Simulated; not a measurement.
**Geometry relaxation, with input and output: InSb (part 1 of 2)**

The run: geometry relaxation of InSb (F-43m, 2 atoms in the cell). Method and program: DFT, LDA, plane waves, PAW, no spin polarisation.

The structure derives from an entry of the Crystallography Open Database. Figures and captions count atoms from 1; the log counts them from 0 in places.

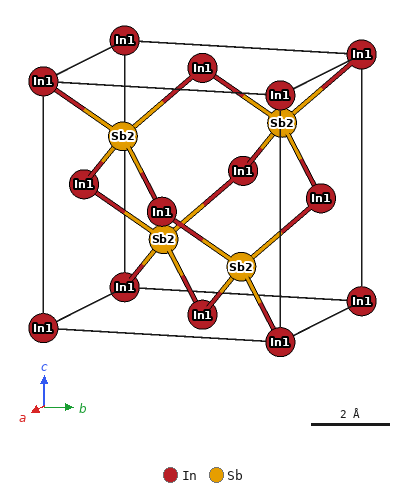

The structure as given in the input (ball-and-stick view of the cell 4 times as large as that of the calculation, set on its symmetry axes, seen slightly off an axis; atoms are numbered from 1 in the order of the input). Near neighbours in the crystal (not all of them lie inside the picture): In has 4 Sb at 2.79 Å; Sb has 4 In at 2.79 Å.

The input:
```yaml
crystal:
  lattice:
    - [0.0, 3.2255340568, 3.2255340568]
    - [3.2255340568, 0.0, 3.2255340568]
    - [3.2255340568, 3.2255340568, 0.0]
  atoms:
    - { symbol: In, position: [0.0, 0.0, 0.0] }
    - { symbol: Sb, position: [0.75, 0.75, 0.75] }
basis:
  ecutwfc: 420
kpoints:
  mp_grid: { grid: [12, 12, 12] }
hamiltonian:
  xc: lda
scf:
  occupations: { method: fermi_dirac, width: 0.15 }
output:
  forces: true
  eigenvalues: true
  stress: true
relax:
  adjacent_minimum: "off"
  f_tol: 0.05
  max_steps: 60
  cell: { stress_tol: 0.02, p_target: 40.0 }
  max_displacement: 0.1
```

Run as:
```bash
dft run input.yaml --threads 1 --pin off --max-ram 3072MiB --backend cpu --events-out ev --progress --plain --runs-dir out
```

Output:
```
Engine: dft, x86_64-unknown-linux-gnu
Pseudopotentials: kind: paw
Pseudopotential: In, paw, valence charge 13, recommended cutoff 420 eV (normal), In.paw
Pseudopotential: Sb, paw, valence charge 15, recommended cutoff 420 eV (normal), Sb.paw
Functional definition: SPW92
  exchange = slater_x
  correlation = pw_c
Crystal: 2 atoms, lattice volume = 67.117 Å³
Basis set: ecut = 420 eV, 1363 PW (Γ)
Bands: 18, of which v1, the nominal top of the filled ones, is band 14 counted from 1 (13 counted from 0)
Symmetry: 24 space group operations
Space group: F-43m (ITA 216), of the structure as read, at distance tolerance 4.1e-5 Å
k-points: 72 of 1728 (time reversal used)
Non-local potential: In, projectors of the file, l = 0: 2, l = 1: 2, l = 2: 2, l = 3: 2
Non-local potential: Sb, projectors of the file, l = 0: 2, l = 1: 2, l = 2: 2, l = 3: 2
PAW form: soft (Blöchl's): semilocal exchange-correlation on the pseudo side does not see the compensation charge
PAW frozen core: In, regenerated for the run's functional, and the local potential with it (the file was generated under x = pbe(κ = 0.804, μ = 0.2195149727645171), c = pbe(β = 0.06672455060314922))
PAW frozen core: Sb, regenerated for the run's functional, and the local potential with it (the file was generated under x = pbe(κ = 0.804, μ = 0.2195149727645171), c = pbe(β = 0.06672455060314922))
PAW one-centre angular grid: In, 590 points (default); XC on 64 Gauss nodes
PAW one-centre angular grid: Sb, 590 points (default); XC on 64 Gauss nodes
Initial density: superposition of atomic densities (neutral atoms: chi_scale 0, normalization atom), corrected by the library's trained network
Initial wavefunctions: pseudopotential atomic-orbital guess
Functional: x = slater, c = lda
SCF iter   1: F=—  HF=-11793.169280 eV  |F-HF|=—  |Δ(HF+E_count)|=         —  Δρ=7.05e-3  dr2=2.20e-2  ethr=1.77e-3  ⟨swp⟩=5.6  Hψ=6880  notcnv=0
preconditioner: auto → none  [insulator: Δε(μ)=0.393 eV  Ē_g=13.961 eV  σ=0.150 eV  W_gap=0.57  n_scr=14 (ndim 8)  ℏωp=19.2 eV  f_vac=0.109  D(μ)=0.07/eV (n_scr^D=0)  ε∞_Penn≈2.9]
SCF iter   2: F=—  HF=-11793.160893 eV  |F-HF|=—  |Δ(HF+E_count)|=   8.39e-3  Δρ=2.30e-3  dr2=1.44e-3  ethr=7.86e-5  ⟨swp⟩=2.4  Hψ=2891  notcnv=0
SCF iter   3: F=—  HF=-11793.160876 eV  |F-HF|=—  |Δ(HF+E_count)|=   1.65e-5  Δρ=7.22e-4  dr2=1.77e-4  ethr=5.14e-6  ⟨swp⟩=2.1  Hψ=1826  notcnv=0
SCF iter   4: F=—  HF=-11793.160888 eV  |F-HF|=—  |Δ(HF+E_count)|=   1.14e-5  Δρ=1.72e-4  dr2=2.30e-5  ethr=6.33e-7  ⟨swp⟩=2.1  Hψ=1840  notcnv=0
SCF iter   5: F=—  HF=-11793.160880 eV  |F-HF|=—  |Δ(HF+E_count)|=   8.24e-6  Δρ=1.50e-5  dr2=1.47e-7  ethr=8.20e-8  ⟨swp⟩=2.0  Hψ=1945  notcnv=0
SCF iter   6: F=-11793.160880 eV  HF=-11793.160880 eV  |F-HF|=5.95e-10  |Δ(HF+E_count)|=   9.24e-9  Δρ=2.22e-6  dr2=3.56e-9  ethr=3.57e-10  ⟨swp⟩=5.8  Hψ=5714  notcnv=0
SCF 1 converged in 6 iterations: F = -11793.160880 eV  dr2 = 3.56e-9
  greatest PAW one-centre occupation: 0.998 electrons in one spin orbital (limit 2), on the Sb atom at site 1 (counted from 0), in its partial waves of l = 2
relax step   1: F+E_penalty+E_count = -11793.16087959 eV  Δ(F+E_penalty+E_count) = +0.000e0 eV  max|allowed force component| = 2.082e-16 eV/Å  Δτ_max = 0.0000 Å  P = -0.000 GPa  Ω = 67.117 Å³  (6 SCF iters, dr2 threshold 1.00e-7 eV, accepted)
Crystal: 2 atoms, lattice volume = 57.772 Å³
Basis set: ecut = 420 eV, 1139 PW (Γ)
Initial density: handed on by an earlier stage of this run
Initial wavefunctions: those handed on with the density
iter 1 solved again at ethr=5.16e-5 eV; its pass at ethr=3.10e-3 eV (dr2=1.44e-2 eV) is discarded
SCF iter   1: F=—  HF=-11792.914397 eV  |F-HF|=—  |Δ(HF+E_count)|=         —  Δρ=4.76e-3  dr2=1.47e-2  ethr=5.16e-5  ⟨swp⟩=2.3  Hψ=8621  notcnv=0
preconditioner: auto → none  [insulator: Δε(μ)=0.552 eV  Ē_g=14.665 eV  σ=0.150 eV  W_gap=0.71  n_scr=14 (ndim 8)  ℏωp=20.7 eV  f_vac=0.025  D(μ)=0.03/eV (n_scr^D=0)  ε∞_Penn≈3.0]
SCF iter   2: F=—  HF=-11792.911585 eV  |F-HF|=—  |Δ(HF+E_count)|=   2.81e-3  Δρ=2.14e-3  dr2=2.25e-3  ethr=5.16e-5  ⟨swp⟩=2.0  Hψ=1799  notcnv=0
SCF iter   3: F=—  HF=-11792.911496 eV  |F-HF|=—  |Δ(HF+E_count)|=   8.85e-5  Δρ=5.82e-4  dr2=2.34e-4  ethr=8.03e-6  ⟨swp⟩=2.8  Hψ=2315  notcnv=0
SCF iter   4: F=—  HF=-11792.911428 eV  |F-HF|=—  |Δ(HF+E_count)|=   6.81e-5  Δρ=1.56e-4  dr2=6.23e-6  ethr=8.34e-7  ⟨swp⟩=2.0  Hψ=1945  notcnv=0
SCF iter   5: F=—  HF=-11792.911428 eV  |F-HF|=—  |Δ(HF+E_count)|=   9.16e-8  Δρ=2.11e-5  dr2=1.21e-7  ethr=7.14e-10  ⟨swp⟩=5.2  Hψ=7407  notcnv=0
SCF iter   6: F=-11792.911428 eV  HF=-11792.911428 eV  |F-HF|=1.17e-9  |Δ(HF+E_count)|=   2.84e-8  Δρ=2.56e-6  dr2=1.72e-9  ethr=4.33e-10  ⟨swp⟩=3.0  Hψ=4941  notcnv=0
SCF 2 converged in 6 iterations: F = -11792.911428 eV  dr2 = 1.72e-9
relax step   2: F+E_penalty+E_count = -11792.91142806 eV  Δ(F+E_penalty+E_count) = +2.495e-1 eV  max|allowed force component| = 7.864e-17 eV/Å  Δτ_max = 0.0000 Å  P = +9.956 GPa  Ω = 57.772 Å³  energy of the carried Pulay correction = +1.645e-3 eV  (6 SCF iters, dr2 threshold 2.00e-7 eV, accepted)
Crystal: 2 atoms, lattice volume = 49.337 Å³
Basis set: ecut = 420 eV, 941 PW (Γ)
iter 1 solved again at ethr=6.33e-5 eV; its pass at ethr=3.10e-3 eV (dr2=1.77e-2 eV) is discarded
SCF iter   1: F=—  HF=-11791.937863 eV  |F-HF|=—  |Δ(HF+E_count)|=         —  Δρ=6.02e-3  dr2=1.79e-2  ethr=6.33e-5  ⟨swp⟩=1.1  Hψ=8960  notcnv=0
preconditioner: auto → none  [insulator: Δε(μ)=0.553 eV  Ē_g=15.504 eV  σ=0.150 eV  W_gap=0.72  n_scr=14 (ndim 8)  ℏωp=22.4 eV  f_vac=0.005  D(μ)=0.04/eV (n_scr^D=0)  ε∞_Penn≈3.1]
SCF iter   2: F=—  HF=-11791.934389 eV  |F-HF|=—  |Δ(HF+E_count)|=   3.47e-3  Δρ=2.63e-3  dr2=2.60e-3  ethr=6.33e-5  ⟨swp⟩=2.2  Hψ=1955  notcnv=0
SCF iter   3: F=—  HF=-11791.934305 eV  |F-HF|=—  |Δ(HF+E_count)|=   8.38e-5  Δρ=8.11e-4  dr2=3.13e-4  ethr=9.28e-6  ⟨swp⟩=2.8  Hψ=2352  notcnv=0
SCF iter   4: F=—  HF=-11791.934226 eV  |F-HF|=—  |Δ(HF+E_count)|=   7.94e-5  Δρ=1.78e-4  dr2=6.26e-6  ethr=1.12e-6  ⟨swp⟩=2.0  Hψ=1942  notcnv=0
SCF iter   5: F=—  HF=-11791.934228 eV  |F-HF|=—  |Δ(HF+E_count)|=   2.09e-6  Δρ=1.39e-5  dr2=4.47e-8  ethr=7.14e-10  ⟨swp⟩=4.8  Hψ=6974  notcnv=0
SCF iter   6: F=-11791.934228 eV  HF=-11791.934228 eV  |F-HF|=2.64e-10  |Δ(HF+E_count)|=   7.05e-9  Δρ=1.12e-6  dr2=3.99e-10  ethr=1.60e-10  ⟨swp⟩=2.2  Hψ=4321  notcnv=0
SCF 3 converged in 6 iterations: F = -11791.934228 eV  dr2 = 3.99e-10
relax step   3: F+E_penalty+E_count = -11791.93422767 eV  Δ(F+E_penalty+E_count) = +9.772e-1 eV  max|allowed force component| = 1.388e-16 eV/Å  Δτ_max = 0.0000 Å  P = +29.748 GPa  Ω = 49.337 Å³  energy of the carried Pulay correction = +3.357e-3 eV  (6 SCF iters, dr2 threshold 2.00e-7 eV, accepted)
Crystal: 2 atoms, lattice volume = 45.877 Å³
Basis set: ecut = 420 eV, 893 PW (Γ)
iter 1 solved again at ethr=1.51e-5 eV; its pass at ethr=3.10e-3 eV (dr2=4.23e-3 eV) is discarded
SCF iter   1: F=—  HF=-11791.152125 eV  |F-HF|=—  |Δ(HF+E_count)|=         —  Δρ=3.21e-3  dr2=4.41e-3  ethr=1.51e-5  ⟨swp⟩=2.1  Hψ=8541  notcnv=0
preconditioner: auto → Kerker (q_TF=auto, 2.513 Å⁻¹)  [metal: Δε(μ)=0.322 eV  Ē_g=15.959 eV  σ=0.150 eV  W_gap=0.47  n_scr=14 (ndim 8)  ℏωp=23.3 eV  f_vac=0.005  D(μ)=0.07/eV (n_scr^D=0)]
SCF iter   2: F=—  HF=-11791.151535 eV  |F-HF|=—  |Δ(HF+E_count)|=   5.90e-4  Δρ=2.01e-3  dr2=1.89e-3  ethr=1.51e-5  ⟨swp⟩=1.0  Hψ=1296  notcnv=0
SCF iter   3: F=—  HF=-11791.151249 eV  |F-HF|=—  |Δ(HF+E_count)|=   2.86e-4  Δρ=3.90e-4  dr2=1.20e-4  ethr=6.76e-6  ⟨swp⟩=2.3  Hψ=1882  notcnv=0
SCF iter   4: F=—  HF=-11791.151247 eV  |F-HF|=—  |Δ(HF+E_count)|=   2.72e-6  Δρ=1.33e-4  dr2=1.14e-5  ethr=4.27e-7  ⟨swp⟩=2.2  Hψ=1765  notcnv=0
SCF iter   5: F=—  HF=-11791.151247 eV  |F-HF|=—  |Δ(HF+E_count)|=   3.67e-9  Δρ=4.17e-5  dr2=9.87e-7  ethr=4.07e-8  ⟨swp⟩=2.4  Hψ=2085  notcnv=0
SCF iter   6: F=-11791.151246 eV  HF=-11791.151246 eV  |F-HF|=1.26e-8  |Δ(HF+E_count)|=   4.07e-7  Δρ=9.36e-6  dr2=2.18e-8  ethr=7.14e-10  ⟨swp⟩=7.0  Hψ=6819  notcnv=0
SCF 4 converged in 6 iterations: F = -11791.151246 eV  dr2 = 2.18e-8
relax step   4: F+E_penalty+E_count = -11791.15124621 eV  Δ(F+E_penalty+E_count) = +7.830e-1 eV  max|allowed force component| = 1.295e-16 eV/Å  Δτ_max = 0.0000 Å  P = +43.596 GPa  Ω = 45.877 Å³  energy of the carried Pulay correction = +4.134e-3 eV  (6 SCF iters, dr2 threshold 2.00e-7 eV, accepted)
Crystal: 2 atoms, lattice volume = 46.728 Å³
iter 1 solved again at ethr=1.47e-6 eV; its pass at ethr=3.10e-3 eV (dr2=4.10e-4 eV) is discarded
SCF iter   1: F=—  HF=-11791.372330 eV  |F-HF|=—  |Δ(HF+E_count)|=         —  Δρ=8.42e-4  dr2=3.12e-4  ethr=1.47e-6  ⟨swp⟩=3.0  Hψ=8518  notcnv=0
preconditioner: auto → none  [insulator: Δε(μ)=0.357 eV  Ē_g=15.878 eV  σ=0.150 eV  W_gap=0.52  n_scr=14 (ndim 8)  ℏωp=23.0 eV  f_vac=0.016  D(μ)=0.06/eV (n_scr^D=0)  ε∞_Penn≈3.1]
SCF iter   2: F=—  HF=-11791.372271 eV  |F-HF|=—  |Δ(HF+E_count)|=   5.92e-5  Δρ=3.67e-4  dr2=4.34e-5  ethr=1.11e-6  ⟨swp⟩=2.7  Hψ=2001  notcnv=0
SCF iter   3: F=—  HF=-11791.372274 eV  |F-HF|=—  |Δ(HF+E_count)|=   3.09e-6  Δρ=1.19e-4  dr2=5.45e-6  ethr=1.55e-7  ⟨swp⟩=2.1  Hψ=2315  notcnv=0
SCF iter   4: F=-11791.372274 eV  HF=-11791.372273 eV  |F-HF|=1.21e-8  |Δ(HF+E_count)|=   7.64e-7  Δρ=1.99e-5  dr2=8.00e-8  ethr=7.14e-10  ⟨swp⟩=5.0  Hψ=6811  notcnv=0
SCF 5 converged in 4 iterations: F = -11791.372274 eV  dr2 = 8.00e-8
relax step   5: F+E_penalty+E_count = -11791.37227351 eV  Δ(F+E_penalty+E_count) = -2.210e-1 eV  max|allowed force component| = 1.064e-16 eV/Å  Δτ_max = 0.0000 Å  P = +39.750 GPa  Ω = 46.728 Å³  energy of the carried Pulay correction = +3.939e-3 eV  (4 SCF iters, dr2 threshold 2.00e-7 eV, accepted)
Crystal: 2 atoms, lattice volume = 46.672 Å³
iter 1 solved again at ethr=5.87e-9 eV; its pass at ethr=3.10e-3 eV (dr2=1.64e-6 eV) is discarded
SCF iter   1: F=—  HF=-11791.358262 eV  |F-HF|=—  |Δ(HF+E_count)|=         —  Δρ=5.29e-5  dr2=1.35e-6  ethr=5.87e-9  ⟨swp⟩=3.0  Hψ=8122  notcnv=0
preconditioner: auto → none  [insulator: Δε(μ)=0.357 eV  Ē_g=15.877 eV  σ=0.150 eV  W_gap=0.52  n_scr=14 (ndim 8)  ℏωp=23.1 eV  f_vac=0.012  D(μ)=0.06/eV (n_scr^D=0)  ε∞_Penn≈3.1]
SCF iter   2: F=-11791.358262 eV  HF=-11791.358262 eV  |F-HF|=6.07e-8  |Δ(HF+E_count)|=   4.23e-7  Δρ=1.93e-5  dr2=1.40e-7  ethr=5.60e-10  ⟨swp⟩=4.3  Hψ=6442  notcnv=0
SCF 6 converged in 2 iterations: F = -11791.358262 eV  dr2 = 1.40e-7
relax step   6: F+E_penalty+E_count = -11791.35826160 eV  Δ(F+E_penalty+E_count) = +1.401e-2 eV  max|allowed force component| = 8.789e-17 eV/Å  Δτ_max = 0.0000 Å  P = +39.995 GPa  Ω = 46.672 Å³  energy of the carried Pulay correction = +3.951e-3 eV  (2 SCF iters, dr2 threshold 1.57e-7 eV, accepted)
Initial wavefunctions: pseudopotential atomic-orbital guess (no wavefunctions were taken with the density)
iter 1 solved again at ethr=1.21e-7 eV; its pass at ethr=3.10e-3 eV (dr2=3.39e-5 eV) is discarded
SCF iter   1: F=—  HF=-11791.355604 eV  |F-HF|=—  |Δ(HF+E_count)|=         —  Δρ=2.12e-4  dr2=2.73e-6  ethr=1.21e-7  ⟨swp⟩=3.4  Hψ=10074  notcnv=0
preconditioner: auto → none  [insulator: Δε(μ)=0.357 eV  Ē_g=15.878 eV  σ=0.150 eV  W_gap=0.52  n_scr=14 (ndim 8)  ℏωp=23.1 eV  f_vac=0.013  D(μ)=0.06/eV (n_scr^D=0)  ε∞_Penn≈3.1]
SCF iter   2: F=—  HF=-11791.355605 eV  |F-HF|=—  |Δ(HF+E_count)|=   1.22e-6  Δρ=1.03e-4  dr2=6.99e-7  ethr=9.77e-9  ⟨swp⟩=2.0  Hψ=1821  notcnv=0
SCF iter   3: F=—  HF=-11791.355605 eV  |F-HF|=—  |Δ(HF+E_count)|=   4.57e-7  Δρ=1.97e-5  dr2=1.12e-7  ethr=2.50e-9  ⟨swp⟩=2.7  Hψ=1959  notcnv=0
SCF iter   4: F=—  HF=-11791.355605 eV  |F-HF|=—  |Δ(HF+E_count)|=   3.97e-8  Δρ=1.96e-6  dr2=4.64e-10  ethr=3.98e-10  ⟨swp⟩=2.0  Hψ=1948  notcnv=0
SCF iter   5: F=—  HF=-11791.355605 eV  |F-HF|=—  |Δ(HF+E_count)|=  1.02e-10  Δρ=5.58e-7  dr2=5.14e-11  ethr=1.66e-12  ⟨swp⟩=2.0  Hψ=2331  notcnv=0
SCF iter   6: F=-11791.355605 eV  HF=-11791.355605 eV  |F-HF|=3.64e-12  |Δ(HF+E_count)|=    0.00e0  Δρ=7.56e-8  dr2=9.68e-13  ethr=1.00e-12  ⟨swp⟩=5.1  Hψ=6220  notcnv=0
SCF 7 converged in 6 iterations: F = -11791.355605 eV  dr2 = 9.68e-13
relax step   7: F+E_penalty+E_count = -11791.35560518 eV  Δ(F+E_penalty+E_count) = +2.656e-3 eV  max|allowed force component| = 8.789e-17 eV/Å  Δτ_max = 0.0000 Å  P = +39.975 GPa  Ω = 46.672 Å³  stress off target by 2.45e-2 GPa  SCF on the basis re-selected at this cell (its energy is not comparable with the rows above)  (6 SCF iters)
basis re-selected at this cell: Δ(F+E_penalty+E_count) = +2.656e-3 eV, ΔP = -0.020 GPa vs the last step (what re-selecting the basis moved, of the pressure what is left beyond the Pulay correction that the steps carried, after the strain that the cell walked since its last selection, with what the two solves' SCF thresholds leave and, on support functions, any second-order correction that the steps lacked; it is no measure of the basis error at this ecutwfc). The dense FFT grid was sized anew with the basis: this SCF ran on 30×30×30 points, the steps before it on 32×32×32, so part of this shift can come from that change (see relax.cell in the input reference). This SCF's stress stands 2.45e-2 GPa from its target on what of the cell is left free (relax.cell.stress_tol is 2.00e-2 GPa) and its largest allowed force component is 8.79e-17 eV/Å (relax.f_tol is 5.00e-2 eV/Å): not within both, so this SCF does not close the relaxation
Crystal: 2 atoms, lattice volume = 46.666 Å³
iter 1 solved again at ethr=5.75e-11 eV; its pass at ethr=3.10e-3 eV (dr2=1.61e-8 eV) is discarded
```

The run behind this (2 atoms in its input) needed 88 s on one thread of Intel Xeon Platinum 8375C (Ice Lake), with a peak memory of 0.44 GiB. The host was shared, and the program was a development build.
